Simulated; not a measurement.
The input:

```
crystal:
  lattice:
    - [3.871314919, 0.0, 0.0]
    - [0.0, 3.871314919, 0.0]
    - [0.0, 0.0, 31.36]
  atoms:
    - { symbol: Zn, position: [0.0, 0.0, 0.2443690648] }
    - { symbol: Zn, position: [0.5, 0.5, 0.3296105271] }
    - { symbol: F, position: [0.0, 0.5, 0.2414501526] }
    - { symbol: F, position: [0.5, 0.0, 0.2414501526] }
    - { symbol: F, position: [0.5, 0.0, 0.3325294392] }
    - { symbol: F, position: [0.0, 0.5, 0.3325294392] }
  periodic: [true, true, false]
basis:
  ecutwfc: 420
kpoints:
  mp_grid: { grid: [8, 8, 1] }
  band_path:
    path: [[0.0, 0.0, 0.0], [0.0, 0.5, 0.0], [0.5, 0.5, 0.0], [0.0, 0.0, 0.0]]
    npoints: 14
hamiltonian:
  xc: pbe
  dispersion: d3bj
scf:
  occupations: { method: gaussian, width: 0.02 }
  n_extra_bands: 15
output:
  forces: true
  stress: true
  eigenvalues: true
  populations: true
  dos: { projected: true, de: 0.02, nscf_kmesh: { grid: [12, 12, 1] } }
  bader: true
  write_density: true
  write_potential: true
  elf: true
  volumetric_format: npy
```

Run as:
```bash
dft run input.yaml --threads 1 --pin off --max-ram 2048MiB --backend cpu --events-out ev --progress --plain --runs-dir out
```

Predict the main features of the band structure. The path is Γ–X–M–Γ.

The material is gapped. The gap along this path is 2.45 eV and indirect, from the valence-band top at M to the conduction-band bottom at Γ; the smallest direct gap is 4.26 eV, at Γ. Two bands meet at the valence-band top at M: it is doubly degenerate (spin aside). The top valence band spans 1.8 eV and the lowest conduction band 4.3 eV. The direct gaps are 7.36 eV at X, 6.79 eV at M and 4.26 eV at Γ.

The structure is an invented one, so it need not be a known or stable phase.

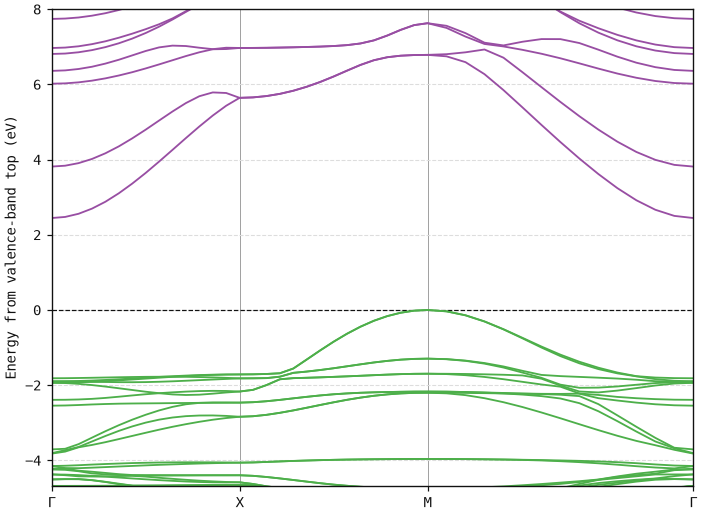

Band structure. Energies are counted from the top of the valence band.

Run time: the PBE+D3(BJ) single point behind this (6 atoms in its input) needed 2.1 min of wall time on one thread of Arm Neoverse V1, with a peak memory of 0.8 GiB. The host was shared with other jobs. The program was a development build.
